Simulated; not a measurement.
# Mo: biaxial against axial strain, part 2 of 2

This session takes Mo and sets out to map the energy over biaxial and axial strain.

DFT r2SCAN, scalar-relativistic, plane waves, PAW. The steps go on from the part before.

### 16 At p = -0.040, q = 0.080

The COD entry's cell or inner coordinates are ideal or old and differ from later refinements, so a difference from it is no clean test against experiment.

The input, input.yaml:

```yaml
crystal:
  lattice:
    - [-1.50816, 1.50816, 1.69668]
    - [1.50816, -1.50816, 1.69668]
    - [1.50816, 1.50816, -1.69668]
  atoms:
    - { symbol: Mo, position: [0.0, 0.0, 0.0] }
basis:
  ecutwfc: 500
kpoints:
  mp_grid: { grid: [22, 22, 22] }
hamiltonian:
  xc: r2scan
scf:
  occupations: { method: gaussian, width: 0.15 }
output:
  forces: true
  stress: true
  eigenvalues: true
```

Started as:

```bash
$ dft run input.yaml --threads 1 --pin off --max-ram 2560MiB --backend cpu --events-out ev --progress --plain --runs-dir out
```

The program printed, shortened:

```text
Warning: RAYON_NUM_THREADS=1 ignored (pool sized by the plan → 1); use --threads N
[...]
Pseudopotentials: kind: paw
Pseudopotential: Mo, paw, valence charge 14, recommended cutoff 500 eV (meta_gga), Mo.paw
Functional definition: r2SCAN
[...]
Crystal: 1 atoms, lattice volume = 15.437 Å³
Basis set: ecut = 500 eV, 387 PW (Γ), exchange–correlation on 80×80×80 points (64 copies of the dense FFT grid, shifted against one another)
[...]
Fermi energy:    21.359634 eV
[...]
--- Forces (eV/Å), atoms counted from 1 ---
  atom   1  Mo    -0.00000000     0.00000000     0.00000000
[...]
--- Stress (GPa, compression-positive) ---
       16.247054       0.000000      -0.000000
        0.000000      16.247054      -0.000000
        0.000000      -0.000000     -16.492292
  P = ⅓ Tr σ = 5.3339 GPa (53.339 kbar)
--- Band table (eV; the first three rows and the last of 834) ---
  k-point 0: bands = ["-41.8682", "-14.2989", "-14.2983", "-14.2983", "13.6855", "19.6178", "19.6178", "20.9544", "22.2787", "23.9553", "35.3646"]
[...]
```

Wall time 10 s (1 thread of Intel Xeon Platinum 8488C (Sapphire Rapids), shared host); peak memory 0.51 GiB.

### 17 At p = 0.000, q = -0.040

Changes to input.yaml since step 16:

```diff
@@ -2,5 +2,5 @@
   lattice:
-    - [-1.50816, 1.50816, 1.69668]
-    - [1.50816, -1.50816, 1.69668]
-    - [1.50816, 1.50816, -1.69668]
+    - [-1.571, 1.571, 1.50816]
+    - [1.571, -1.571, 1.50816]
+    - [1.571, 1.571, -1.50816]
   atoms:
```

Started as:

```bash
$ dft run input.yaml --threads 1 --pin off --max-ram 2560MiB --backend cpu --events-out ev --progress --plain --runs-dir out
```

The program printed, shortened:

```text
[...]
SCF converged after 6 iterations
Free energy (F): -4967.547248 eV
[...]
E sigma→0 (E₀):  -4967.544097 eV
Entropy (-TS):   -0.006302 eV (-6.302 meV/atom)
Fermi energy:    22.290932 eV
[...]
--- Forces (eV/Å), atoms counted from 1 ---
  atom   1  Mo    -0.00000000    -0.00000000    -0.00000000
[...]
--- Stress (GPa, compression-positive) ---
        9.943524      -0.000000      -0.000000
       -0.000000       9.943524       0.000000
       -0.000000       0.000000      25.057750
  P = ⅓ Tr σ = 14.9816 GPa (149.816 kbar)
--- Band table (eV; the first three rows and the last of 834) ---
  k-point 0: bands = ["-40.9822", "-13.3175", "-13.3175", "-13.3002", "14.4869", "20.4115", "20.9594", "20.9594", "23.8929", "24.6052", "37.3782"]
[...]
```

Wall time 12 s (1 thread of Intel Xeon Platinum 8488C (Sapphire Rapids), shared host); peak memory 0.5 GiB.

### 18 At p = 0.000, q = 0.040

Changes to input.yaml since step 17:

```diff
@@ -2,5 +2,5 @@
   lattice:
-    - [-1.571, 1.571, 1.50816]
-    - [1.571, -1.571, 1.50816]
-    - [1.571, 1.571, -1.50816]
+    - [-1.571, 1.571, 1.63384]
+    - [1.571, -1.571, 1.63384]
+    - [1.571, 1.571, -1.63384]
   atoms:
```

Started as:

```bash
$ dft run input.yaml --threads 1 --pin off --max-ram 2560MiB --backend cpu --events-out ev --progress --plain --runs-dir out
```

The program printed, shortened:

```text
Warning: RAYON_NUM_THREADS=1 ignored (pool sized by the plan → 1); use --threads N
[...]
Pseudopotentials: kind: paw
Pseudopotential: Mo, paw, valence charge 14, recommended cutoff 500 eV (meta_gga), Mo.paw
Functional definition: r2SCAN
[...]
Crystal: 1 atoms, lattice volume = 16.130 Å³
Basis set: ecut = 500 eV, 397 PW (Γ), exchange–correlation on 96×96×96 points (64 copies of the dense FFT grid, shifted against one another)
[...]
Fermi energy:    20.287705 eV
[...]
--- Forces (eV/Å), atoms counted from 1 ---
  atom   1  Mo     0.00000000    -0.00000000    -0.00000000
[...]
--- Stress (GPa, compression-positive) ---
       -3.763626       0.000000       0.000000
        0.000000      -3.763626      -0.000000
        0.000000      -0.000000     -15.428924
  P = ⅓ Tr σ = -7.6521 GPa (-76.521 kbar)
--- Band table (eV; the first three rows and the last of 834) ---
  k-point 0: bands = ["-42.9556", "-15.4915", "-15.4831", "-15.4831", "12.7512", "18.7930", "18.7930", "19.2425", "21.8420", "22.4113", "35.0758"]
[...]
```

Wall time 12 s (1 thread of Intel Xeon Platinum 8488C (Sapphire Rapids), shared host); peak memory 0.55 GiB.

### 19 At p = 0.040, q = -0.080

Changes to input.yaml since step 18:

```diff
@@ -2,5 +2,5 @@
   lattice:
-    - [-1.571, 1.571, 1.63384]
-    - [1.571, -1.571, 1.63384]
-    - [1.571, 1.571, -1.63384]
+    - [-1.63384, 1.63384, 1.44532]
+    - [1.63384, -1.63384, 1.44532]
+    - [1.63384, 1.63384, -1.44532]
   atoms:
```

Started as:

```bash
$ dft run input.yaml --threads 1 --pin off --max-ram 2560MiB --backend cpu --events-out ev --progress --plain --runs-dir out
```

The program printed, shortened:

```text
[...]
SCF converged after 6 iterations
Free energy (F): -4967.437978 eV
[...]
E sigma→0 (E₀):  -4967.433965 eV
Entropy (-TS):   -0.008026 eV (-8.026 meV/atom)
Fermi energy:    21.338827 eV
[...]
--- Forces (eV/Å), atoms counted from 1 ---
  atom   1  Mo    -0.00000000     0.00000000    -0.00000000
[...]
--- Stress (GPa, compression-positive) ---
       -6.798144      -0.000000       0.000000
       -0.000000      -6.798144      -0.000000
        0.000000       0.000000      30.504464
  P = ⅓ Tr σ = 5.6361 GPa (56.361 kbar)
--- Band table (eV; the first three rows and the last of 834) ---
  k-point 0: bands = ["-41.8573", "-14.3123", "-14.3123", "-14.2222", "13.6985", "18.9733", "20.6404", "20.6404", "22.0835", "24.1751", "36.0252"]
[...]
```

Run time: 12 s. Hardware: 1 thread of Intel Xeon Platinum 8488C (Sapphire Rapids), shared host; peak memory 0.51 GiB.

### 20 p = 0.040, q = 0.000

Changes to input.yaml since step 19:

```diff
@@ -2,5 +2,5 @@
   lattice:
-    - [-1.63384, 1.63384, 1.44532]
-    - [1.63384, -1.63384, 1.44532]
-    - [1.63384, 1.63384, -1.44532]
+    - [-1.63384, 1.63384, 1.571]
+    - [1.63384, -1.63384, 1.571]
+    - [1.63384, 1.63384, -1.571]
   atoms:
```

Started as:

```bash
$ dft run input.yaml --threads 1 --pin off --max-ram 2560MiB --backend cpu --events-out ev --progress --plain --runs-dir out
```

The program printed, shortened:

```text
[...]
SCF converged after 6 iterations
Free energy (F): -4967.522458 eV
[...]
E sigma→0 (E₀):  -4967.519063 eV
Entropy (-TS):   -0.006790 eV (-6.790 meV/atom)
Fermi energy:    19.357016 eV
[...]
--- Forces (eV/Å), atoms counted from 1 ---
  atom   1  Mo    -0.00000000     0.00000000     0.00000000
[...]
--- Stress (GPa, compression-positive) ---
      -20.003373      -0.000000       0.000000
       -0.000000     -20.003373       0.000000
        0.000000       0.000000      -8.691403
  P = ⅓ Tr σ = -16.2327 GPa (-162.327 kbar)
--- Band table (eV; the first three rows and the last of 834) ---
  k-point 0: bands = ["-43.8834", "-16.4993", "-16.4993", "-16.4841", "11.9664", "17.7856", "18.2385", "18.2385", "20.8518", "21.4205", "34.3481"]
[...]
```

Wall time 14 s (1 thread of Intel Xeon Platinum 8488C (Sapphire Rapids), shared host); peak memory 0.55 GiB.

### 21 Point p = 0.040, q = 0.080

Changes to input.yaml since step 20:

```diff
@@ -2,5 +2,5 @@
   lattice:
-    - [-1.63384, 1.63384, 1.571]
-    - [1.63384, -1.63384, 1.571]
-    - [1.63384, 1.63384, -1.571]
+    - [-1.63384, 1.63384, 1.69668]
+    - [1.63384, -1.63384, 1.69668]
+    - [1.63384, 1.63384, -1.69668]
   atoms:
```

Started as:

```bash
$ dft run input.yaml --threads 1 --pin off --max-ram 2560MiB --backend cpu --events-out ev --progress --plain --runs-dir out
```

The program printed, shortened:

```text
[...]
SCF converged after 6 iterations
Free energy (F): -4967.329810 eV
[...]
E sigma→0 (E₀):  -4967.326395 eV
Entropy (-TS):   -0.006829 eV (-6.829 meV/atom)
Fermi energy:    17.635005 eV
[...]
--- Forces (eV/Å), atoms counted from 1 ---
  atom   1  Mo    -0.00000000     0.00000000    -0.00000000
[...]
--- Stress (GPa, compression-positive) ---
      -26.238289       0.000000       0.000000
        0.000000     -26.238289       0.000000
       -0.000000       0.000000     -34.959812
  P = ⅓ Tr σ = -29.1455 GPa (-291.455 kbar)
--- Band table (eV; the first three rows and the last of 834) ---
  k-point 0: bands = ["-45.6256", "-18.3736", "-18.3649", "-18.3649", "10.5388", "16.3631", "16.3631", "16.7360", "19.0573", "19.5133", "32.3003"]
[...]
```

Wall time 15 s (1 thread of Intel Xeon Platinum 8488C (Sapphire Rapids), shared host); peak memory 0.56 GiB.

### 22 Point p = 0.080, q = -0.040

Changes to input.yaml since step 21:

```diff
@@ -2,5 +2,5 @@
   lattice:
-    - [-1.63384, 1.63384, 1.69668]
-    - [1.63384, -1.63384, 1.69668]
-    - [1.63384, 1.63384, -1.69668]
+    - [-1.69668, 1.69668, 1.50816]
+    - [1.69668, -1.69668, 1.50816]
+    - [1.69668, 1.69668, -1.50816]
   atoms:
```

Started as:

```bash
$ dft run input.yaml --threads 1 --pin off --max-ram 2560MiB --backend cpu --events-out ev --progress --plain --runs-dir out
```

The program printed, shortened:

```text
[...]
SCF converged after 6 iterations
Free energy (F): -4967.337330 eV
[...]
E sigma→0 (E₀):  -4967.332852 eV
Entropy (-TS):   -0.008957 eV (-8.957 meV/atom)
Fermi energy:    18.552693 eV
[...]
--- Forces (eV/Å), atoms counted from 1 ---
  atom   1  Mo    -0.00000000     0.00000000    -0.00000000
[...]
--- Stress (GPa, compression-positive) ---
      -30.557058       0.000000       0.000000
        0.000000     -30.557058      -0.000000
       -0.000000      -0.000000      -2.584621
  P = ⅓ Tr σ = -21.2329 GPa (-212.329 kbar)
--- Band table (eV; the first three rows and the last of 834) ---
  k-point 0: bands = ["-44.6580", "-17.3564", "-17.3564", "-17.2853", "11.3143", "16.5543", "17.9312", "17.9312", "19.3214", "21.0003", "33.1149"]
[...]
```

Run time: 13 s. Hardware: 1 thread of Intel Xeon Platinum 8488C (Sapphire Rapids), shared host; peak memory 0.56 GiB.

### 23 p = 0.080, q = 0.040

Changes to input.yaml since step 22:

```diff
@@ -2,5 +2,5 @@
   lattice:
-    - [-1.69668, 1.69668, 1.50816]
-    - [1.69668, -1.69668, 1.50816]
-    - [1.69668, 1.69668, -1.50816]
+    - [-1.69668, 1.69668, 1.63384]
+    - [1.69668, -1.69668, 1.63384]
+    - [1.69668, 1.69668, -1.63384]
   atoms:
```

Started as:

```bash
$ dft run input.yaml --threads 1 --pin off --max-ram 2560MiB --backend cpu --events-out ev --progress --plain --runs-dir out
```

The program printed, shortened:

```text
[...]
SCF converged after 6 iterations
Free energy (F): -4967.192260 eV
[...]
E sigma→0 (E₀):  -4967.188752 eV
Entropy (-TS):   -0.007017 eV (-7.017 meV/atom)
Fermi energy:    16.831752 eV
[...]
--- Forces (eV/Å), atoms counted from 1 ---
  atom   1  Mo    -0.00000000     0.00000000    -0.00000000
[...]
--- Stress (GPa, compression-positive) ---
      -36.521867      -0.000000       0.000000
       -0.000000     -36.521867      -0.000000
        0.000000       0.000000     -28.291292
  P = ⅓ Tr σ = -33.7783 GPa (-337.783 kbar)
--- Band table (eV; the first three rows and the last of 834) ---
  k-point 0: bands = ["-46.4427", "-19.2424", "-19.2424", "-19.2288", "9.8896", "15.4895", "15.8652", "15.8652", "18.1927", "18.6487", "31.6494"]
[...]
```

It took 14 s on 1 thread of Intel Xeon Platinum 8488C (Sapphire Rapids), shared host; peak memory 0.57 GiB.

### 24 Point p = -0.040, q = -0.040

Changes to input.yaml since step 23:

```diff
@@ -2,5 +2,5 @@
   lattice:
-    - [-1.69668, 1.69668, 1.63384]
-    - [1.69668, -1.69668, 1.63384]
-    - [1.69668, 1.69668, -1.63384]
+    - [-1.50816, 1.50816, 1.50816]
+    - [1.50816, -1.50816, 1.50816]
+    - [1.50816, 1.50816, -1.50816]
   atoms:
```

Started as:

```bash
$ dft run input.yaml --threads 1 --pin off --max-ram 2560MiB --backend cpu --events-out ev --progress --plain --runs-dir out
```

The program printed, shortened:

```text
Warning: RAYON_NUM_THREADS=1 ignored (pool sized by the plan → 1); use --threads N
[...]
Pseudopotentials: kind: paw
Pseudopotential: Mo, paw, valence charge 14, recommended cutoff 500 eV (meta_gga), Mo.paw
Functional definition: r2SCAN
[...]
Crystal: 1 atoms, lattice volume = 13.722 Å³
Basis set: ecut = 500 eV, 369 PW (Γ), exchange–correlation on 80×80×80 points (64 copies of the dense FFT grid, shifted against one another)
[...]
Fermi energy:    24.479427 eV
[...]
--- Forces (eV/Å), atoms counted from 1 ---
  atom   1  Mo    -0.00000000     0.00000000     0.00000000
[...]
--- Stress (GPa, compression-positive) ---
       46.201879       0.000000       0.000000
       -0.000000      46.201879       0.000000
       -0.000000      -0.000000      46.201879
  P = ⅓ Tr σ = 46.2019 GPa (462.019 kbar)
--- Band table (eV; the first three rows and the last of 328) ---
  k-point 0: bands = ["-38.8684", "-10.9321", "-10.9321", "-10.9321", "16.4593", "22.7496", "22.7496", "22.7496", "26.5791", "26.5791", "39.8813"]
[...]
```

It took 3.8 s on 1 thread of Intel Xeon Platinum 8488C (Sapphire Rapids), shared host; peak memory 0.4 GiB.

### 25 At p = -0.040, q = 0.040

Changes to input.yaml since step 24:

```diff
@@ -2,5 +2,5 @@
   lattice:
-    - [-1.50816, 1.50816, 1.50816]
-    - [1.50816, -1.50816, 1.50816]
-    - [1.50816, 1.50816, -1.50816]
+    - [-1.50816, 1.50816, 1.63384]
+    - [1.50816, -1.50816, 1.63384]
+    - [1.50816, 1.50816, -1.63384]
   atoms:
```

Started as:

```bash
$ dft run input.yaml --threads 1 --pin off --max-ram 2560MiB --backend cpu --events-out ev --progress --plain --runs-dir out
```

The program printed, shortened:

```text
[...]
SCF converged after 6 iterations
Free energy (F): -4967.495152 eV
[...]
E sigma→0 (E₀):  -4967.491810 eV
Entropy (-TS):   -0.006686 eV (-6.686 meV/atom)
Fermi energy:    22.331101 eV
[...]
--- Forces (eV/Å), atoms counted from 1 ---
  atom   1  Mo    -0.00000000     0.00000000     0.00000000
[...]
--- Stress (GPa, compression-positive) ---
       25.095836      -0.000000       0.000000
       -0.000000      25.095836      -0.000000
        0.000000       0.000000      -1.513089
  P = ⅓ Tr σ = 16.2262 GPa (162.262 kbar)
--- Band table (eV; the first three rows and the last of 834) ---
  k-point 0: bands = ["-40.9374", "-13.2682", "-13.2614", "-13.2614", "14.5256", "20.5375", "20.5375", "21.5212", "23.5970", "24.8617", "36.6981"]
[...]
```

It took 12 s on 1 thread of Intel Xeon Platinum 8488C (Sapphire Rapids), shared host; peak memory 0.51 GiB.

### 26 p = 0.040, q = -0.040

Changes to input.yaml since step 25:

```diff
@@ -2,5 +2,5 @@
   lattice:
-    - [-1.50816, 1.50816, 1.63384]
-    - [1.50816, -1.50816, 1.63384]
-    - [1.50816, 1.50816, -1.63384]
+    - [-1.63384, 1.63384, 1.50816]
+    - [1.63384, -1.63384, 1.50816]
+    - [1.63384, 1.63384, -1.50816]
   atoms:
```

Started as:

```bash
$ dft run input.yaml --threads 1 --pin off --max-ram 2560MiB --backend cpu --events-out ev --progress --plain --runs-dir out
```

The program printed, shortened:

```text
[...]
SCF converged after 6 iterations
Free energy (F): -4967.521782 eV
[...]
E sigma→0 (E₀):  -4967.518071 eV
Entropy (-TS):   -0.007421 eV (-7.421 meV/atom)
Fermi energy:    20.329470 eV
[...]
--- Forces (eV/Å), atoms counted from 1 ---
  atom   1  Mo    -0.00000000     0.00000000     0.00000000
[...]
--- Stress (GPa, compression-positive) ---
      -14.789573       0.000000       0.000000
        0.000000     -14.789573      -0.000000
       -0.000000       0.000000       9.585305
  P = ⅓ Tr σ = -6.6646 GPa (-66.646 kbar)
--- Band table (eV; the first three rows and the last of 834) ---
  k-point 0: bands = ["-42.9077", "-15.4481", "-15.4481", "-15.4079", "12.7883", "18.3613", "19.3626", "19.3626", "21.4828", "22.7473", "35.1383"]
[...]
```

Wall time 12 s (1 thread of Intel Xeon Platinum 8488C (Sapphire Rapids), shared host); peak memory 0.55 GiB.

### 27 p = 0.040, q = 0.040

Changes to input.yaml since step 26:

```diff
@@ -2,5 +2,5 @@
   lattice:
-    - [-1.63384, 1.63384, 1.50816]
-    - [1.63384, -1.63384, 1.50816]
-    - [1.63384, 1.63384, -1.50816]
+    - [-1.63384, 1.63384, 1.63384]
+    - [1.63384, -1.63384, 1.63384]
+    - [1.63384, 1.63384, -1.63384]
   atoms:
```

Started as:

```bash
$ dft run input.yaml --threads 1 --pin off --max-ram 2560MiB --backend cpu --events-out ev --progress --plain --runs-dir out
```

The program printed, shortened:

```text
[...]
SCF converged after 6 iterations
Free energy (F): -4967.453642 eV
[...]
E sigma→0 (E₀):  -4967.450510 eV
Entropy (-TS):   -0.006264 eV (-6.264 meV/atom)
Fermi energy:    18.459519 eV
[...]
--- Forces (eV/Å), atoms counted from 1 ---
  atom   1  Mo    -0.00000000     0.00000000     0.00000000
[...]
--- Stress (GPa, compression-positive) ---
      -23.593610      -0.000000      -0.000000
       -0.000000     -23.593610      -0.000000
        0.000000      -0.000000     -23.593610
  P = ⅓ Tr σ = -23.5936 GPa (-235.936 kbar)
--- Band table (eV; the first three rows and the last of 328) ---
  k-point 0: bands = ["-44.7865", "-17.4681", "-17.4681", "-17.4681", "11.2202", "17.2453", "17.2453", "17.2453", "20.1941", "20.1941", "33.6345"]
[...]
```

Run time: 5.9 s. Hardware: 1 thread of Intel Xeon Platinum 8488C (Sapphire Rapids), shared host; peak memory 0.45 GiB.

### 28 Results of the scan

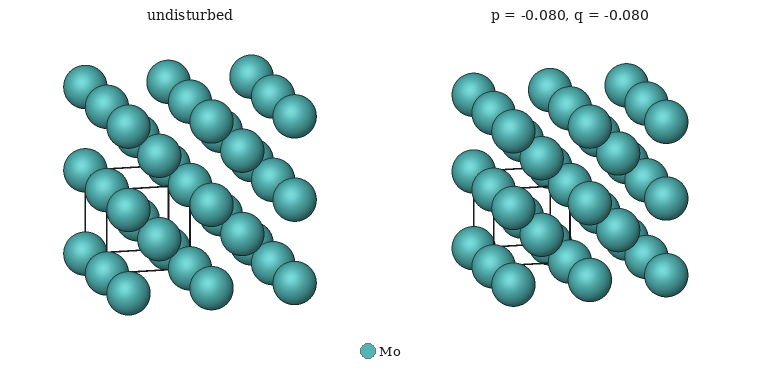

The undisturbed cell and the costliest point of the scan, at one scale, with neighbouring cells.

Energy above the undisturbed cell in meV/atom; points alike by symmetry are filled in, and a dash was not computed:

```csv
p \ q,-0.080,-0.040,0.000,0.040,0.080
-0.080,1056.4,740.4,543.3,435.3,389.8
-0.040,472.1,246.9,132.7,103.4,137.1
0.000,200.7,51.3,0.0,26.8,113.6
0.040,160.6,76.8,76.1,144.9,268.7
0.080,278.6,261.2,304.4,406.3,556.1
```

Pressure in GPa:

```
 p \ q  -0.080  -0.040  0.000  0.040  0.080
-0.080   118.1    90.9   68.7   50.5   35.4
-0.040    67.3    46.2   29.6   16.2    5.3
 0.000    31.1    15.0    2.3   -7.7  -15.5
 0.040     5.6    -6.7  -16.2  -23.6  -29.1
 0.080   -11.9   -21.2  -28.4  -33.8  -37.6
```

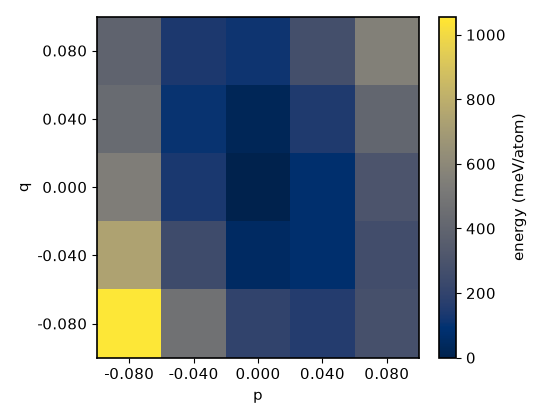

The energy map; blank cells were not computed.

### 29 What came out

This closing draws on all 2 parts.

| quantity | value |
| --- | --- |
| highest point | 1056.4 meV/atom at (p, q) = (-0.080, -0.080) |
| lowest point away from the origin | 26.8 meV/atom at (0.000, 0.040) |

What this shows: The undisturbed cell is the lowest computed point. At |p| = |q| = 0.080, points where p and q have the same sign cost 806.3 meV/atom on average, those of opposite sign 334.2: stretching in the plane is cheaper with a contraction along z.
